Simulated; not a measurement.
# ThGeO4 (I4_1/amd): the host for defect calculations, part 2 of 2

Aim: the runs on the perfect crystal ThGeO4 (I4_1/amd) that a defect calculation needs first.

Plane-wave PAW DFT, PBEsol; single point of the host's primitive cell on a dense mesh (the session's first sound run).

So far: The starting structure; Primitive cell on a dense mesh; Self-consistent run; Defect free supercell relaxed from its symmetric sites.

## Step 5: Defect free supercell relaxed from displaced atoms

This step: plane-wave PAW DFT, PBEsol; relaxation of the defect-free supercell from random displacements, a test of the host's stability.

Contents of pristine.rattled/input.yaml:

```yaml
crystal:
  lattice:
    - [0.0, 7.2375366217, 6.5304472079]
    - [7.2375366217, 0.0, 6.5304472079]
    - [7.2375366217, 7.2375366217, 0.0]
  atoms:
    - { symbol: Th, position: [0.0, 0.0, 0.5] }
    - { symbol: Th, position: [0.25, 0.25, 0.75] }
    - { symbol: Th, position: [0.5, 0.5, 0.0] }
    - { symbol: Th, position: [0.75, 0.75, 0.25] }
    - { symbol: Th, position: [0.125, 0.625, 0.375] }
    - { symbol: Th, position: [0.375, 0.875, 0.625] }
    - { symbol: Th, position: [0.625, 0.125, 0.875] }
    - { symbol: Th, position: [0.875, 0.375, 0.125] }
    - { symbol: Ge, position: [0.125, 0.625, 0.875] }
    - { symbol: Ge, position: [0.375, 0.875, 0.125] }
    - { symbol: Ge, position: [0.625, 0.125, 0.375] }
    - { symbol: Ge, position: [0.875, 0.375, 0.625] }
    - { symbol: Ge, position: [0.0, 0.0, 0.0] }
    - { symbol: Ge, position: [0.25, 0.25, 0.25] }
    - { symbol: Ge, position: [0.5, 0.5, 0.5] }
    - { symbol: Ge, position: [0.75, 0.75, 0.75] }
    - { symbol: O, position: [0.0017946819, 0.8191716933, 0.1808283067] }
    - { symbol: O, position: [0.2517946819, 0.0691716933, 0.4308283067] }
    - { symbol: O, position: [0.5017946819, 0.3191716933, 0.6808283067] }
    - { symbol: O, position: [0.7517946819, 0.5691716933, 0.9308283067] }
    - { symbol: O, position: [0.1267946819, 0.4441716933, 0.8732053181] }
    - { symbol: O, position: [0.3767946819, 0.6941716933, 0.1232053181] }
    - { symbol: O, position: [0.6267946819, 0.9441716933, 0.3732053181] }
    - { symbol: O, position: [0.8767946819, 0.1941716933, 0.6232053181] }
    - { symbol: O, position: [0.1941716933, 0.8767946819, 0.3058283067] }
    - { symbol: O, position: [0.4441716933, 0.1267946819, 0.5558283067] }
    - { symbol: O, position: [0.6941716933, 0.3767946819, 0.8058283067] }
    - { symbol: O, position: [0.9441716933, 0.6267946819, 0.0558283067] }
    - { symbol: O, position: [0.0691716933, 0.2517946819, 0.2482053181] }
    - { symbol: O, position: [0.3191716933, 0.5017946819, 0.4982053181] }
    - { symbol: O, position: [0.5691716933, 0.7517946819, 0.7482053181] }
    - { symbol: O, position: [0.8191716933, 0.0017946819, 0.9982053181] }
    - { symbol: O, position: [0.2482053181, 0.4308283067, 0.2517946819] }
    - { symbol: O, position: [0.4982053181, 0.6808283067, 0.5017946819] }
    - { symbol: O, position: [0.7482053181, 0.9308283067, 0.7517946819] }
    - { symbol: O, position: [0.9982053181, 0.1808283067, 0.0017946819] }
    - { symbol: O, position: [0.1232053181, 0.8058283067, 0.6941716933] }
    - { symbol: O, position: [0.3732053181, 0.0558283067, 0.9441716933] }
    - { symbol: O, position: [0.6232053181, 0.3058283067, 0.1941716933] }
    - { symbol: O, position: [0.8732053181, 0.5558283067, 0.4441716933] }
    - { symbol: O, position: [0.0558283067, 0.3732053181, 0.6267946819] }
    - { symbol: O, position: [0.3058283067, 0.6232053181, 0.8767946819] }
    - { symbol: O, position: [0.5558283067, 0.8732053181, 0.1267946819] }
    - { symbol: O, position: [0.8058283067, 0.1232053181, 0.3767946819] }
    - { symbol: O, position: [0.1808283067, 0.9982053181, 0.8191716933] }
    - { symbol: O, position: [0.4308283067, 0.2482053181, 0.0691716933] }
    - { symbol: O, position: [0.6808283067, 0.4982053181, 0.3191716933] }
    - { symbol: O, position: [0.9308283067, 0.7482053181, 0.5691716933] }
basis:
  ecutwfc: 420
  xc_grid: 2
hamiltonian:
  xc: pbesol
kpoints:
  mp_grid: { grid: [1, 1, 1] }
scf:
  occupations: { method: fermi_dirac, width: 0.01 }
  max_iter: 80
output:
  forces: true
relax:
  f_tol: 0.01
  max_steps: 120
  random_displacement: { amplitude: 0.08, seed: 777 }
checkpoint:
  write: "../pristine.rattled.run"
  compress: false
  write_wavefunctions: false
  write_every: 100000
```

Command:

```
dft run input.yaml --threads 4 --pin off --max-ram 7536MiB --backend cpu --events-out ev --progress --plain --runs-dir out
```

Numbers of over 12 decimals in the logs are rounded to 6 here.

Output:

```text
[...]
Crystal: 48 atoms, lattice volume = 684.155 Å³
Basis set: ecut = 420 eV, 13357 PW (Γ), exchange–correlation on 144×144×144 points (8 copies of the dense FFT grid, shifted against one another)
Bands: 248, of which v1, the nominal top of the filled ones, is band 200 counted from 1 (199 counted from 0)
Symmetry: 1 space group operations
k-points: 1
[...]
SCF iter   1: F=—  HF=-156475.798719 eV  |F-HF|=—  |Δ(HF+E_count)|=         —  Δρ=1.42e-2  dr2=1.12e0  ethr=1.77e-3  ⟨swp⟩=6.0  Hψ=980  notcnv=0
[...]
SCF iter   7: F=-156475.544518 eV  HF=-156475.544517 eV  |F-HF|=1.72e-6  |Δ(HF+E_count)|=   1.15e-6  Δρ=1.56e-5  dr2=1.39e-6  ethr=6.25e-10  ⟨swp⟩=3.0  Hψ=851  notcnv=0
SCF 1 converged in 7 iterations: F = -156475.544518 eV  dr2 = 1.39e-6
[...]
relax step   1: F+E_penalty+E_count = -156475.54451824 eV  Δ(F+E_penalty+E_count) = +0.000e0 eV  max|allowed force component| = 3.484e0 eV/Å  Δτ_max = 0.0000 Å  (7 SCF iters, dr2 threshold 2.50e-6 eV, accepted)
[... the SCF cycles and remarks between the steps are left out from here to the last step ...]
relax step   2: F+E_penalty+E_count = -156476.25165092 eV  Δ(F+E_penalty+E_count) = -7.071e-1 eV  max|allowed force component| = 2.820e0 eV/Å  Δτ_max = 0.1884 Å  (7 SCF iters, dr2 threshold 1.00e-4 eV, accepted)
relax step   3: F+E_penalty+E_count = -156478.00258446 eV  Δ(F+E_penalty+E_count) = -1.751e0 eV  max|allowed force component| = 8.260e-2 eV/Å  Δτ_max = 0.1237 Å  (7 SCF iters, dr2 threshold 1.00e-4 eV, accepted)
relax step   4: F+E_penalty+E_count = -156478.00578261 eV  Δ(F+E_penalty+E_count) = -3.198e-3 eV  max|allowed force component| = 1.992e-3 eV/Å  Δτ_max = 0.0105 Å  (6 SCF iters, dr2 threshold 4.26e-7 eV, accepted)
[...]
SCF iter   2: F=-156478.005783 eV  HF=-156478.005783 eV  |F-HF|=6.25e-8  |Δ(HF+E_count)|=   2.15e-5  Δρ=2.89e-6  dr2=6.69e-8  ethr=2.50e-11  ⟨swp⟩=2.0  Hψ=726  notcnv=0
SCF 5 converged in 2 iterations: F = -156478.005783 eV  dr2 = 6.69e-8
relax step   5: F+E_penalty+E_count = -156478.00578266 eV  Δ(F+E_penalty+E_count) = -4.721e-8 eV  max|allowed force component| = 2.042e-3 eV/Å  Δτ_max = 0.0000 Å  (2 SCF iters, accepted)
SCF converged after 2 iterations
Free energy (F): -156478.005783 eV
[...]
Internal energy: -156478.005783 eV  (E = F + TS)
E sigma→0 (E₀):  -156478.005783 eV
Fermi energy:    9.674177 eV
[...]
--- Forces (eV/Å), atoms counted from 1 ---
  atom   1  Th     0.00189635    -0.00161938    -0.00009696
  atom   2  Th     0.00010368     0.00012550     0.00040466
  atom   3  Th     0.00065279     0.00179387     0.00033329
  atom   4  Th     0.00157390    -0.00027409    -0.00091211
  atom   5  Th     0.00160984     0.00019349    -0.00060964
  atom   6  Th    -0.00032247     0.00073445    -0.00087727
  atom   7  Th     0.00007144     0.00007103    -0.00027732
  atom   8  Th     0.00051317     0.00095456     0.00053171
  atom   9  Ge     0.00085720     0.00184991    -0.00040221
  atom  10  Ge    -0.00198321    -0.00040764    -0.00024738
  atom  11  Ge     0.00094188    -0.00151672    -0.00082501
  atom  12  Ge     0.00110904    -0.00105765    -0.00134413
  atom  13  Ge     0.00180912     0.00138587    -0.00035083
  atom  14  Ge    -0.00036632    -0.00055515    -0.00075425
  atom  15  Ge     0.00120567     0.00023019     0.00014284
  atom  16  Ge    -0.00152251     0.00160200     0.00036572
  atom  17  O      0.00074202    -0.00026182    -0.00100321
  atom  18  O      0.00116327    -0.00033439     0.00032636
  atom  19  O     -0.00019726     0.00010077    -0.00175127
  atom  20  O     -0.00185460    -0.00026276    -0.00003111
  atom  21  O      0.00060507    -0.00053974     0.00070736
  atom  22  O     -0.00141842    -0.00023445    -0.00152368
  atom  23  O     -0.00179204     0.00006585    -0.00052683
  atom  24  O     -0.00173935    -0.00023718     0.00011095
  atom  25  O     -0.00056225    -0.00065323    -0.00092160
  atom  26  O      0.00068493    -0.00029346    -0.00076873
  atom  27  O     -0.00044000    -0.00012565    -0.00166283
  atom  28  O     -0.00193658     0.00109362     0.00146798
  atom  29  O     -0.00125409    -0.00104674     0.00028139
  atom  30  O     -0.00064320    -0.00152259     0.00001416
  atom  31  O     -0.00001067     0.00041427    -0.00003449
  atom  32  O      0.00006554    -0.00053314    -0.00051367
  atom  33  O     -0.00017726     0.00050354     0.00135765
  atom  34  O     -0.00011444     0.00071629     0.00151853
  atom  35  O     -0.00032095     0.00055368    -0.00021950
  atom  36  O     -0.00029009     0.00058776     0.00173739
  atom  37  O      0.00125663     0.00114403    -0.00123899
  atom  38  O     -0.00027477    -0.00084879     0.00204211
  atom  39  O     -0.00035795    -0.00050377    -0.00071443
  atom  40  O      0.00055911    -0.00089102     0.00166143
  atom  41  O      0.00010494     0.00022100     0.00159712
  atom  42  O      0.00039475    -0.00118425     0.00070652
  atom  43  O     -0.00002664    -0.00030142     0.00020738
  atom  44  O      0.00072972     0.00200729     0.00166602
  atom  45  O     -0.00094189    -0.00054919    -0.00024210
  atom  46  O     -0.00051636     0.00120213    -0.00008921
  atom  47  O      0.00177530    -0.00043123     0.00036892
  atom  48  O     -0.00130007    -0.00129189     0.00040086
  max |Σ_I F_I| component: 7.37e-5 eV/Å
--- Relaxed structure (5 steps of the walk, 5 accepted, 0 SCFs on fresh bases) ---
  F+E_penalty+E_count = -156478.00578266 eV   max|allowed force component| = 2.042e-3 eV/Å
  atoms:
    - { symbol: Th, position: [0.000603, -0.000742, 0.500414] }
    - { symbol: Th, position: [0.250716, 0.249148, 0.750404] }
    - { symbol: Th, position: [0.500572, 0.499300, 0.000400] }
    - { symbol: Th, position: [0.750734, 0.749145, 0.250382] }
    - { symbol: Th, position: [0.125654, 0.624219, 0.375458] }
    - { symbol: Th, position: [0.375673, 0.874220, 0.625317] }
    - { symbol: Th, position: [0.625639, 0.124249, 0.875457] }
    - { symbol: Th, position: [0.875643, 0.374202, 0.125339] }
    - { symbol: Ge, position: [0.125642, 0.624217, 0.875328] }
    - { symbol: Ge, position: [0.375641, 0.874235, 0.125495] }
    - { symbol: Ge, position: [0.625677, 0.124203, 0.375334] }
    - { symbol: Ge, position: [0.875675, 0.374204, 0.625462] }
    - { symbol: Ge, position: [0.000716, -0.000844, 0.000363] }
    - { symbol: Ge, position: [0.250586, 0.249283, 0.250411] }
    - { symbol: Ge, position: [0.500716, 0.499157, 0.500381] }
    - { symbol: Ge, position: [0.750554, 0.749306, 0.750431] }
    - { symbol: O, position: [0.002571, 0.818405, 0.181112] }
    - { symbol: O, position: [0.252486, 0.068486, 0.431107] }
    - { symbol: O, position: [0.502548, 0.318439, 0.681148] }
    - { symbol: O, position: [0.752339, 0.568604, 0.931226] }
    - { symbol: O, position: [0.127480, 0.443427, 0.873562] }
    - { symbol: O, position: [0.377467, 0.693499, 0.123647] }
    - { symbol: O, position: [0.627487, 0.943458, 0.373523] }
    - { symbol: O, position: [0.877472, 0.193448, 0.623681] }
    - { symbol: O, position: [0.194898, 0.876045, 0.306244] }
    - { symbol: O, position: [0.444952, 0.126027, 0.556102] }
    - { symbol: O, position: [0.694924, 0.376086, 0.806202] }
    - { symbol: O, position: [0.944863, 0.626087, 0.056056] }
    - { symbol: O, position: [0.069796, 0.251119, 0.248652] }
    - { symbol: O, position: [0.319943, 0.500980, 0.498607] }
    - { symbol: O, position: [0.569844, 0.751095, 0.748566] }
    - { symbol: O, position: [0.819959, 0.000982, 0.998564] }
    - { symbol: O, position: [0.248760, 0.430013, 0.252267] }
    - { symbol: O, position: [0.498852, 0.679924, 0.502198] }
    - { symbol: O, position: [0.748725, 0.930085, 0.752202] }
    - { symbol: O, position: [0.998816, 0.179924, 0.002210] }
    - { symbol: O, position: [0.123862, 0.804954, 0.694560] }
    - { symbol: O, position: [0.373772, 0.054973, 0.944758] }
    - { symbol: O, position: [0.623814, 0.304983, 0.194612] }
    - { symbol: O, position: [0.873842, 0.554928, 0.444699] }
    - { symbol: O, position: [0.056432, 0.372359, 0.627274] }
    - { symbol: O, position: [0.306371, 0.622381, 0.877203] }
    - { symbol: O, position: [0.556407, 0.872410, 0.127282] }
    - { symbol: O, position: [0.806442, 0.122338, 0.377141] }
    - { symbol: O, position: [0.181473, 0.997354, 0.819623] }
    - { symbol: O, position: [0.431301, 0.247504, 0.069626] }
    - { symbol: O, position: [0.681470, 0.497304, 0.319645] }
    - { symbol: O, position: [0.931363, 0.747384, 0.569745] }
```

Run time: 16 s. Hardware: 4 threads of Arm Neoverse V2, shared host; peak memory 0.93 GiB; 60 s of CPU time.

Relaxation path:

```csv
step,energy less that of the first step (eV),largest force component (eV/Å)
1,0.0000,3.4836
2,-0.7071,2.8196
3,-2.4581,0.0826
4,-2.4613,0.0020
5,-2.4613,0.0020
```

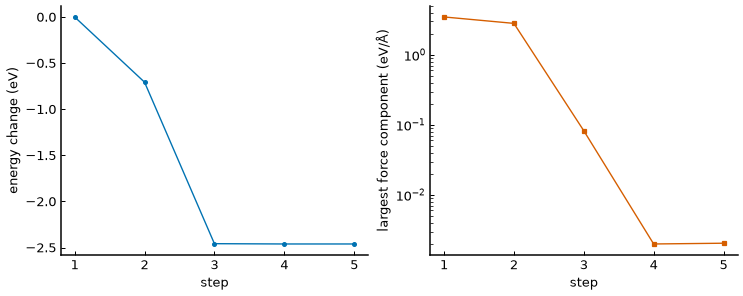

Energy and largest force along the relaxation.

The relaxation ends 51 meV an atom lower than the displaced start, with a largest force component of 0.0020 eV/Å.

## Step 6: What came out

| Item | Value |
| --- | --- |
| supercell relaxed in its symmetry less the displaced and relaxed one | 0.000 eV |
| energy an atom at the zone centre alone less that on the dense mesh | 0.003 eV |

In words: Step 5: The energy fell by 2.461 eV from the randomly displaced start; the atoms end within 0.005 Å of the sites as typed, once the mean shift is taken out. The displaced cell ends within 0.01 eV of the symmetric one relaxed in its symmetry, so no lower structure shows in this supercell. All at zero temperature.

[Logs are printed without paths, hosts, clocks, repeated set-up lines and the standing remarks that a program may print on its own settings, such as how far it seeks lower states.]

[Hosts, paths, dates, database ids (printed as entryN), source tags and the programs' standing remarks are cut or masked in the printed files.]

[Runs of the host that timed out are not shown.]

[For some hosts the program warned that the k-mesh of the response run may be too coarse for force constants and the static dielectric constant; such warnings are not always shown.]
